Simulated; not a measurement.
**Ba_K in KF (Fm-3m), charge +1**

How does the lattice of KF (Fm-3m) respond to Ba_K at charge +1, and which states lie at the filling edge? The model is a cell of 54 host atoms with 1 K taken out and 1 Ba put in.

Method: plane-wave PAW DFT, PBEsol; relaxation and single points of a defect supercell at fixed charge in a uniform background.

## Step 1: Set-up

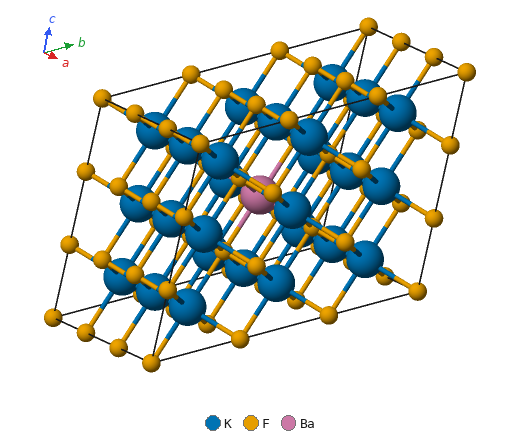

The cell as given, slightly off an axis (potassium blue, fluorine orange, barium pink). Bonds to atoms that aren't drawn are left out. Some periodic images of atoms are drawn too.

The cell holds 54 atoms: 26 K, 27 F and 1 Ba. Its edges and angles: a = 11.262 Å, b = 11.262 Å, c = 11.262 Å, α = 60.0°, β = 60.0°, γ = 60.0°. It derives from KF (space group Fm-3m). Nearest the centre at fractional (0.667, 0.667, 0.333): Ba51 at 0.00 Å, F28 at 2.65 Å, F34 at 2.65 Å, F32 at 2.65 Å, F44 at 2.65 Å, F46 at 2.65 Å, F50 at 2.65 Å, K13 at 3.75 Å. The cell carries charge +1.

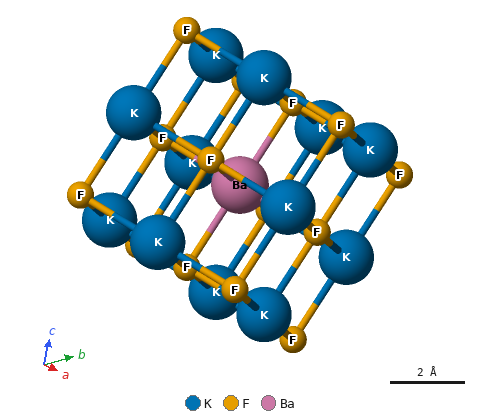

The atoms within 5 Å of the centre.

Coordinates:

```xyz
54
Lattice="0.0000 7.9632 7.9632 7.9632 0.0000 7.9632 7.9632 7.9632 0.0000" Properties=species:S:1:pos:R:3 pbc="T T T"
K     0.0000    0.0000    0.0000
F     2.6544    2.6544    2.6544
K     2.6544    2.6544    0.0000
F     5.3088    5.3088    2.6544
K     5.3088    5.3088    0.0000
F     7.9632    7.9632    2.6544
K     2.6544    0.0000    2.6544
F     5.3088    2.6544    5.3088
K     5.3088    2.6544    2.6544
F     7.9632    5.3088    5.3088
K     7.9632    5.3088    2.6544
F    10.6177    7.9632    5.3088
K     5.3088    0.0000    5.3088
F     7.9632    2.6544    7.9632
K     7.9632    2.6544    5.3088
F    10.6177    5.3088    7.9632
K    10.6177    5.3088    5.3088
F    13.2721    7.9632    7.9632
K     0.0000    2.6544    2.6544
F     2.6544    5.3088    5.3088
K     2.6544    5.3088    2.6544
F     5.3088    7.9632    5.3088
K     5.3088    7.9632    2.6544
F     7.9632   10.6177    5.3088
K     2.6544    2.6544    5.3088
F     5.3088    5.3088    7.9632
K     5.3088    5.3088    5.3088
F     7.9632    7.9632    7.9632
K     7.9632    7.9632    5.3088
F    10.6177   10.6177    7.9632
K     5.3088    2.6544    7.9632
F     7.9632    5.3088   10.6177
K     7.9632    5.3088    7.9632
F    10.6177    7.9632   10.6177
K    10.6177    7.9632    7.9632
F    13.2721   10.6177   10.6177
K     0.0000    5.3088    5.3088
F     2.6544    7.9632    7.9632
K     2.6544    7.9632    5.3088
F     5.3088   10.6177    7.9632
K     5.3088   10.6177    5.3088
F     7.9632   13.2721    7.9632
K     2.6544    5.3088    7.9632
F     5.3088    7.9632   10.6177
K     5.3088    7.9632    7.9632
F     7.9632   10.6177   10.6177
K     7.9632   10.6177    7.9632
F    10.6177   13.2721   10.6177
K     5.3088    5.3088   10.6177
F     7.9632    7.9632   13.2721
Ba    7.9632    7.9632   10.6177
F    10.6177   10.6177   13.2721
K    10.6177   10.6177   10.6177
F    13.2721   13.2721   13.2721
```

Screening for the image-charge correction: ε∞ = 2.02, ε0 = 6.21, computed on the host (DFPT, PBEsol).

The cell's shortest repeat is 11.3 Å.

## Step 2: Relaxing the atoms, PBEsol

Random displacements of about 0.05 Å break the site symmetry at the start, so that the relaxation can reach a distorted minimum if there is one. Forces are taken at one point at (¼, ¼, ¼). The cell holds 1 electron fewer than the neutral one, with a uniform background that keeps it neutral on the whole.

File qp1.relax/input.yaml:

```yaml
crystal:
  lattice:
    - [0.0, 2.6544134, 2.6544134]
    - [2.6544134, 0.0, 2.6544134]
    - [2.6544134, 2.6544134, 0.0]
  atoms:
    - { symbol: K, position: [0.0, 0.0, 0.0] }
    - { symbol: F, position: [0.5, 0.5, 0.5] }
  supercell: [3, 3, 3]
  defects: [{ substitution: { at: 50, symbol: Ba } }]
total_charge: 1
basis:
  ecutwfc: 420
  xc_grid: 2
hamiltonian:
  xc: pbesol
  pseudopotentials: { kind: paw, paw: { folder: soft_1 }, xc_functional: pbe }
kpoints:
  mp_grid: { grid: [1, 1, 1], shift: [0.25, 0.25, 0.25] }
scf:
  occupations: { method: fixed }
  max_iter: 80
output:
  forces: true
  charged_corrections: { epsilon: 2.02, static_epsilon: 6.21 }
relax:
  f_tol: 0.02
  max_steps: 80
  random_displacement: { amplitude: 0.05, seed: 6285 }
checkpoint:
  write: "../qp1.relax.run"
  compress: false
  write_wavefunctions: true
  write_every: 100000
```

Command:

```console
$ dft run input.yaml --threads 4 --pin off --max-ram 7536MiB --backend cpu --events-out ev --progress --plain --runs-dir out
```

Numbers of over 12 decimals in the logs are rounded to 6 here.

Output:

```text
[... repeated set-up lines and file paths are left out, and long positions are rounded to six places ...]
Engine: dft, x86_64-unknown-linux-gnu
Pseudopotentials: kind: paw
Pseudopotential: K, paw, valence charge 9, recommended cutoff 420 eV (normal), soft_1/K.paw
Pseudopotential: F, paw, valence charge 7, recommended cutoff 420 eV (normal), soft_1/F.paw
Pseudopotential: Ba, paw, valence charge 10, recommended cutoff 420 eV (normal), soft_1/Ba.paw
Functional definition: PBEsol
  exchange = pbesol_x
  correlation = pbesol_c
Crystal: 54 atoms, lattice volume = 1009.949 Å³
Basis set: ecut = 420 eV, 19795 PW (Γ), exchange–correlation on 160×160×160 points (8 copies of the dense FFT grid, shifted against one another)
Bands: 270, of which v1, the nominal top of the filled ones, is band 216 counted from 1 (215 counted from 0)
Symmetry: 1 space group operations
k-points: 1
Non-local potential: K, projectors of the file, l = 0: 3, l = 1: 2, l = 2: 2
Non-local potential: F, projectors of the file, l = 0: 2, l = 1: 2, l = 2: 1
Non-local potential: Ba, projectors of the file, l = 0: 3, l = 1: 2, l = 2: 2, l = 3: 2
PAW form: soft (Blöchl's): semilocal exchange-correlation on the pseudo side does not see the compensation charge
PAW frozen core: K, regenerated for the run's functional, and the local potential with it (the file was generated under x = pbe(κ = 0.804, μ = 0.219515), c = pbe(β = 0.066725))
PAW frozen core: F, regenerated for the run's functional, and the local potential with it (the file was generated under x = pbe(κ = 0.804, μ = 0.219515), c = pbe(β = 0.066725))
PAW frozen core: Ba, regenerated for the run's functional, and the local potential with it (the file was generated under x = pbe(κ = 0.804, μ = 0.219515), c = pbe(β = 0.066725))
PAW one-centre angular grid: K, 110 points (default); XC on 64 Gauss nodes
PAW one-centre angular grid: F, 110 points (default); XC on 64 Gauss nodes
PAW one-centre angular grid: Ba, 194 points (default); XC on 64 Gauss nodes
Initial density: superposition of atomic densities (chi_scale 0.1, normalization cell, long waves kept (reshape's long-wave potential 0.09 eV rms))
Initial wavefunctions: pseudopotential atomic-orbital guess
Functional: x = pbesol(κ = 0.804, μ = 0.123457), c = pbesol(β = 0.046)
SCF iter   1: F=—  HF=-67057.882527 eV  |F-HF|=—  |Δ(HF+E_count)|=         —  Δρ=2.08e-1  dr2=3.82e2  ethr=3.10e-3  ⟨swp⟩=6.0  Hψ=863  notcnv=0  defer=50
preconditioner: auto → Resta (q_TF=auto, 2.368 Å⁻¹)  ε∞=3.3  [insulator: Δε(μ)=2.416 eV  Ē_g=15.078 eV  n_scr=258 (ndim 8)  ℏωp=22.7 eV  f_vac=0.000  ε∞_Penn≈3.3]
SCF iter   2: F=—  HF=-66984.467361 eV  |F-HF|=—  |Δ(HF+E_count)|=    7.34e1  Δρ=1.04e-1  dr2=6.01e1  ethr=3.10e-3  ⟨swp⟩=5.0  Hψ=675  notcnv=0  defer=50
SCF iter   3: F=—  HF=-66969.990037 eV  |F-HF|=—  |Δ(HF+E_count)|=    1.45e1  Δρ=2.48e-2  dr2=5.74e0  ethr=3.10e-3  ⟨swp⟩=3.0  Hψ=418  notcnv=0  defer=49
SCF iter   4: F=—  HF=-66969.416095 eV  |F-HF|=—  |Δ(HF+E_count)|=   5.74e-1  Δρ=8.32e-3  dr2=6.62e-1  ethr=1.33e-3  ⟨swp⟩=3.0  Hψ=511  notcnv=0  defer=50
SCF iter   5: F=—  HF=-66969.483559 eV  |F-HF|=—  |Δ(HF+E_count)|=   6.75e-2  Δρ=2.36e-3  dr2=4.03e-2  ethr=1.53e-4  ⟨swp⟩=3.0  Hψ=394  notcnv=0  defer=52
SCF iter   6: F=—  HF=-66969.498322 eV  |F-HF|=—  |Δ(HF+E_count)|=   1.48e-2  Δρ=1.60e-3  dr2=1.71e-2  ethr=9.33e-6  ⟨swp⟩=3.0  Hψ=409  notcnv=0  defer=52
SCF iter   7: F=—  HF=-66969.496495 eV  |F-HF|=—  |Δ(HF+E_count)|=   1.83e-3  Δρ=3.95e-4  dr2=1.85e-3  ethr=3.97e-6  ⟨swp⟩=2.0  Hψ=473  notcnv=0  defer=52
SCF iter   8: F=—  HF=-66969.499484 eV  |F-HF|=—  |Δ(HF+E_count)|=   2.99e-3  Δρ=6.72e-5  dr2=6.46e-5  ethr=4.29e-7  ⟨swp⟩=2.0  Hψ=386  notcnv=0  defer=52
SCF iter   9: F=-66969.499542 eV  HF=-66969.499544 eV  |F-HF|=1.90e-6  |Δ(HF+E_count)|=   5.93e-5  Δρ=2.75e-5  dr2=7.36e-6  ethr=2.31e-9  ⟨swp⟩=4.0  Hψ=786  notcnv=0
SCF 1 converged in 9 iterations: F = -66969.499542 eV  dr2 = 7.36e-6
  greatest PAW one-centre occupation: 0.987 electrons in one spin orbital (limit 2), on the K atom at site 44 (counted from 0), in its partial waves of l = 0
relax step   1: F+E_penalty+E_count = -66969.49954171 eV  Δ(F+E_penalty+E_count) = +0.000e0 eV  max|allowed force component| = 9.014e-1 eV/Å  Δτ_max = 0.0000 Å  (9 SCF iters, dr2 threshold 1.00e-5 eV, accepted)
[... the SCF cycles and remarks between the steps are left out from here to the last step ...]
relax step   2: F+E_penalty+E_count = -66970.00746287 eV  Δ(F+E_penalty+E_count) = -5.079e-1 eV  max|allowed force component| = 6.358e-1 eV/Å  Δτ_max = 0.1949 Å  (7 SCF iters, dr2 threshold 5.08e-5 eV, accepted)
relax step   3: F+E_penalty+E_count = -66970.16277084 eV  Δ(F+E_penalty+E_count) = -1.553e-1 eV  max|allowed force component| = 1.550e-2 eV/Å  Δτ_max = 0.0784 Å  (6 SCF iters, dr2 threshold 2.53e-5 eV, accepted)
iter 1 solved again at ethr=5.76e-10 eV; its pass at ethr=3.10e-3 eV (dr2=2.49e-6 eV) is discarded
SCF iter   1: F=—  HF=-66970.162731 eV  |F-HF|=—  |Δ(HF+E_count)|=         —  Δρ=1.57e-5  dr2=2.49e-6  ethr=5.76e-10  ⟨swp⟩=1.0  Hψ=727  notcnv=0  defer=51
SCF iter   2: F=—  HF=-66970.162770 eV  |F-HF|=—  |Δ(HF+E_count)|=   3.87e-5  Δρ=9.18e-6  dr2=1.09e-6  ethr=5.76e-10  ⟨swp⟩=2.0  Hψ=373  notcnv=0  defer=51
SCF iter   3: F=—  HF=-66970.162772 eV  |F-HF|=—  |Δ(HF+E_count)|=   1.55e-6  Δρ=8.12e-6  dr2=4.38e-7  ethr=2.52e-10  ⟨swp⟩=2.0  Hψ=411  notcnv=0  defer=51
SCF iter   4: F=-66970.162772 eV  HF=-66970.162772 eV  |F-HF|=1.04e-8  |Δ(HF+E_count)|=   2.86e-8  Δρ=1.24e-6  dr2=6.44e-9  ethr=2.31e-11  ⟨swp⟩=2.0  Hψ=890  notcnv=0
SCF 4 converged in 4 iterations: F = -66970.162772 eV  dr2 = 6.44e-9
relax step   4: F+E_penalty+E_count = -66970.16277155 eV  Δ(F+E_penalty+E_count) = -7.070e-7 eV  max|allowed force component| = 1.551e-2 eV/Å  Δτ_max = 0.0000 Å  (4 SCF iters, accepted)
NSCF: frozen V_eff on 1 k-points
the band table was solved once a step of the walk had ended and its energy, with any forces and stress, was formed, with the checks that follow a solve (1176 applications of the Hamiltonian). They found nothing against the state; [...]
SCF converged after 4 iterations
Free energy (F): -66970.162772 eV
Harris-Foulkes:  -66970.162772 eV  (|F-HF|=1.04e-8)
Internal energy: -66970.162772 eV  (E = F + TS)
E sigma→0 (E₀):  -66970.162772 eV
Fermi energy:    1.735923 eV
--- Per-component energies (eV) ---
  E_band       = -3222.041599
  E_kinetic    = 12134.075052
  E_local      = -29537.924907  (includes V_loc(G=0)·N_el)
  E_nonlocal   = 2804.086048
  E_hartree    = 10610.520669
  E_xc         = -5747.854196
  E_vxc        = -7073.671530  (∫ρ·V_xc dr)
  E_paw        = -30263.364957  (= ΣΔE_a)
  E_vpaw       = -2769.667002  (= ΣTr[D̂ρ^β])
  E_aug_tail   = 0.018701  (compensation charges beyond the density's cutoff)
  E_ewald      = -26973.821589
  E_core_change = 4.102407  (= ΣΔE_core)
  E_smearing   = -0.000000  (= −TS)
  E_closure    = 0.000000  (closes the sum)
  E_deformation_potential = 13.355559  (in the stress; not in F)
  Σ components = -66970.162772   (vs F -66970.162772, Δ=0.00e0)
--- Forces (eV/Å), atoms counted from 1 ---
  atom   1  K     -0.00102075    -0.00193286     0.00851924
  atom   2  F     -0.00857520     0.00469273     0.00078052
  [... 25 atoms left out ...]
  atom  28  F     -0.00284205     0.00003147     0.01480516
  [... 3 atoms left out ...]
  atom  32  F     -0.00059696     0.01546064     0.00003366
  atom  33  K     -0.00006241    -0.00463189    -0.00503721
  atom  34  F     -0.01551339     0.00021488    -0.00047001
  [... 9 atoms left out ...]
  atom  44  F      0.01401926    -0.00096895    -0.00054816
  atom  45  K     -0.00737660     0.00535562    -0.00748292
  atom  46  F     -0.00202632    -0.01419612    -0.00006511
  atom  47  K      0.00290480     0.00806806    -0.00439619
  [... 2 atoms left out ...]
  atom  50  F     -0.00272852    -0.00170534    -0.01079589
  atom  51  Ba    -0.00185184    -0.00150597    -0.00444857
  [... 3 atoms left out ...]
  max |Σ_I F_I| component: 5.56e-6 eV/Å
--- Charged-cell corrections in eV (Makov–Payne, q = +1.000 e, ε = 6.210) ---
  F (periodic)     = -66970.162772  (uncorrected; the corrections below are reported, never added to it)
  E_corr1          = +0.333762  (monopole, q²α_M/2εL)
  F Makov-Payne    = -66969.829010  (F + E_corr1; no measured alignment; for a localised charge, not one spread in a band: unchecked)
  no potential alignment in this run, which stands beside a crystal: run the host's input off dft write-host-input, and read the two finished runs by dft place-levels (neither reads a slab, a wire or a sheet, whose cell leaves a vacuum)
--- Band table (eV) ---
  k-point 0: bands = ["-24.1515", "-24.1173", "-24.1069", "-24.1065", [... 262 left out ...] "12.1825", "12.1844", "12.2707", "12.2995"]
--- Relaxed structure (4 steps of the walk, 4 accepted, 0 SCFs on fresh bases) ---
  F+E_penalty+E_count = -66970.16277155 eV   max|allowed force component| = 1.551e-2 eV/Å
  atoms:
    - { symbol: K, position: [-0.000201, 0.000640, -2.903704602348178e-5] }
    - { symbol: F, position: [0.165391, 0.166921, 0.166586] }
    [... 25 atoms left out ...]
    - { symbol: F, position: [0.505047, 0.506161, 0.494497] }
    [... 3 atoms left out ...]
    - { symbol: F, position: [0.505159, 0.827100, 0.173367] }
    - { symbol: K, position: [0.325960, 0.666520, 0.333796] }
    - { symbol: F, position: [0.505033, 0.827298, 0.494593] }
    [... 9 atoms left out ...]
    - { symbol: F, position: [0.826405, 0.506102, 0.173372] }
    - { symbol: K, position: [0.665807, 0.327109, 0.333638] }
    - { symbol: F, position: [0.826332, 0.506098, 0.494537] }
    - { symbol: K, position: [0.665786, 0.326806, 0.673502] }
    [... 2 atoms left out ...]
    - { symbol: F, position: [0.826309, 0.827105, 0.173592] }
    - { symbol: Ba, position: [0.665770, 0.666690, 0.334006] }
    [... 3 atoms left out ...]
```

Elapsed: 58 s, on 4 threads of Intel Xeon Platinum 8259CL at 2.50GHz (Skylake/Cascade Lake), shared host; peak memory 1.9 GiB.

The steps of the relaxation:

```
step  energy less that of the first step (eV)  largest force component (eV/Å)
   1                                   0.0000                          0.9014
   2                                  -0.5079                          0.6358
   3                                  -0.6632                          0.0155
   4                                  -0.6632                          0.0155
```

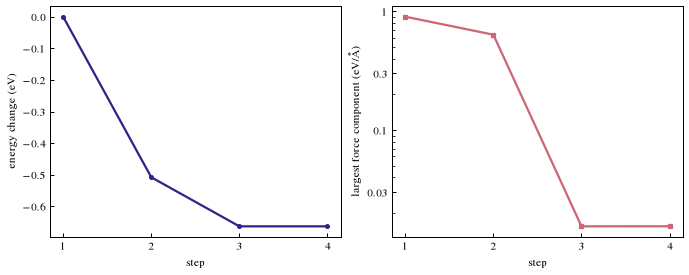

Energy and largest force along the relaxation.

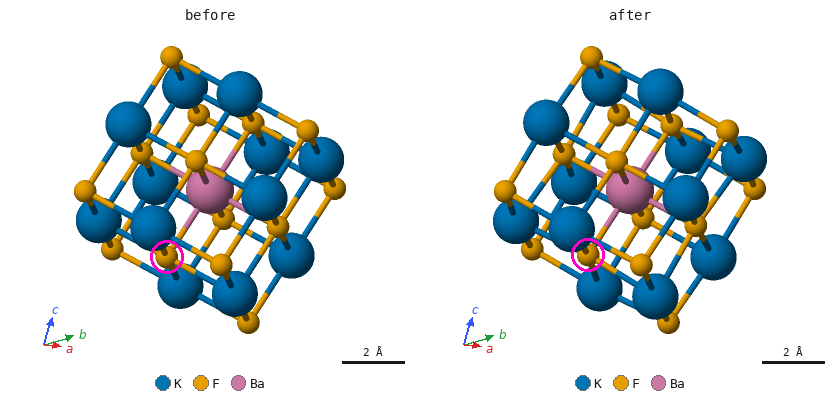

Before and after: the atoms that start within 5 Å of the centre. F44, which moves most, is ringed if it is among them.

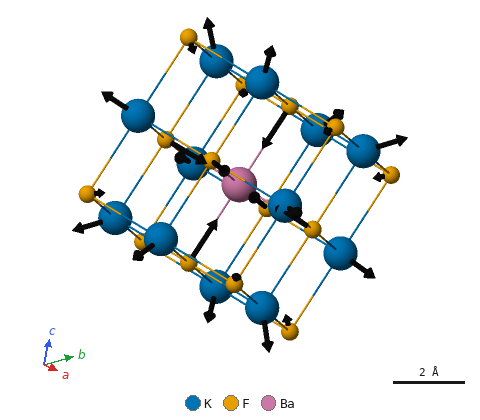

Displacements in the relaxation from the typed sites near the centre, exaggerated, the mean shift taken out; the longest in the cell stands for 0.10 Å.

The atoms that moved most (Å, from the sites as typed, ahead of the random displacement, the mean shift of all atoms taken out):

```
atom      dx      dy      dz  length
 F44   0.098   0.001   0.001   0.098
 F50   0.002   0.002  -0.098   0.098
 F32   0.000   0.097  -0.001   0.097
 F28   0.002  -0.001   0.097   0.097
 F46   0.001  -0.096   0.000   0.096
 F34  -0.095   0.000  -0.001   0.095
  K9  -0.054   0.052   0.001   0.075
 K53   0.054   0.051   0.002   0.074
```

The largest force component ends at 0.0155 eV/Å, within the tolerance of 0.02 eV/Å. The energy fell by 0.66 eV, counted from the randomly displaced start.

Neighbours of Ba51 at the end:

```
atom  distance (Å)
 F50         2.556
 F46         2.557
 F34         2.558
 F44         2.558
 F32         2.558
 F28         2.558
 K21         3.825
 K37         3.825
 K39         3.825
 K15         3.825
 K47         3.825
 K35         3.826
 K53         3.826
 K45         3.826
 K49         3.827
 K13         3.829
```

[end of part 1 of 2]

[Logs are printed without paths, hosts, clocks, repeated set-up lines and the standing remarks that a program may print on its own settings, such as how far it seeks lower states.]

[Hosts, paths, dates, database ids (printed as entryN), source tags and the programs' standing remarks are cut or masked in the printed files.]

[A defect's name tells the site on which it was built; relaxed atoms can leave that site.]

[For some hosts the program warned that the k-mesh of the response run may be too coarse for force constants and the static dielectric constant; such warnings are not shown here.]
